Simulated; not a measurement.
# Density of states of K₃LuV₂O₈ by PBE and PBE+U

K₃LuV₂O₈ in the trigonal space group P3̄m1, with a = 5.855 Å and c = 7.578 Å. The same cell was run with PBE and PBE+U. Each set counts from its own valence-band top. Curves are smoothed (Gaussian, σ = 0.1 eV). An effective U acts on V d (3.25 eV).

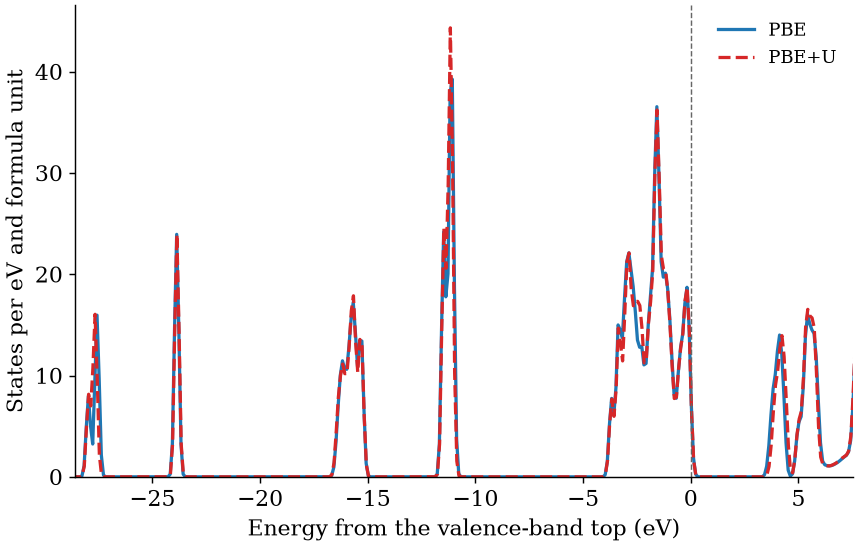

Means are taken over the group of filled bands that holds most of a shell.

| level | gap (eV) | mean energy of filled K 3s (eV) | mean energy of filled O 2s (eV) | mean energy of filled O 2p (eV) |
| --- | --- | --- | --- | --- |
| PBE | 3.54 | −27.71 | −15.75 | −1.74 |
| PBE+U | 3.65 | −27.77 | −15.76 | −1.74 |

The gap is 0.12 eV wider with PBE+U. The mean energies in the table differ by less than 0.1 eV.

Values given without a source come from calculations.

Wall times of the underlying runs (SCF, bands and DOS, K3LuV2O8, 14 atoms, k-mesh 3×3×4, cutoff 420 eV, dense mesh 12×12×6), all on 4 threads of Arm Neoverse V2, shared host:

| level | wall time |
| --- | --- |
| PBE, spin-polarised | 100 s |
| PBE+U, spin-polarised | 1.8 min |
